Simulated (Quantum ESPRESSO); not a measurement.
# Band structure of WS₂

Tungstenite (WS₂) in the hexagonal space group P6₃/mmc, a = 3.180 Å and c = 12.500 Å. The bands below were calculated in Quantum ESPRESSO with the PBEsol functional (a plane-wave cutoff of 544 eV and 12 × 12 × 2 k-points). Dots are the computed points. Zero is the top of the valence band.

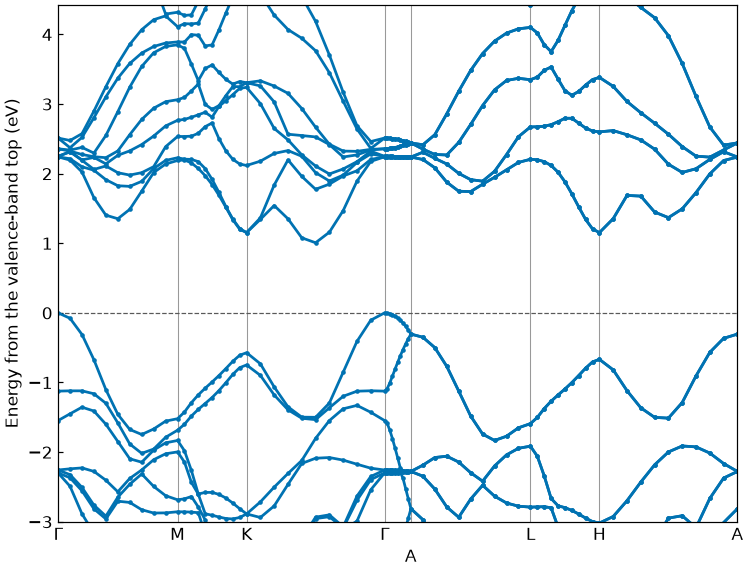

**Where on the path does the valence band peak?** At Γ.

**Where is the bottom of the conduction band?** Between Γ and K (about 50 % of the way from Γ).

**Is the gap on this path direct, and how large is it?** Indirect, 1.01 eV; the smallest vertical gap is 1.73 eV.

PBEsol as a rule gives too small a gap, so the measured one is probably larger. No spin–orbit coupling is included, which for W changes the bands noticeably.

Measured cost of this study's runs, whether or not they are used above (Quantum ESPRESSO's pw.x, PBEsol, WS2, 6 atoms, cutoff 544.2 eV), all on 4 MPI ranks of Arm Neoverse N1, shared host:

| run | k-mesh | wall time |
| --- | --- | --- |
| SCF | 12×12×2 | 47 s |
| bands at fixed density | – | 1.8 min |

Each time is that of one step. Some steps read the files of earlier runs, which need not all be listed here.

[This study's Quantum ESPRESSO runs used version 7.5.]
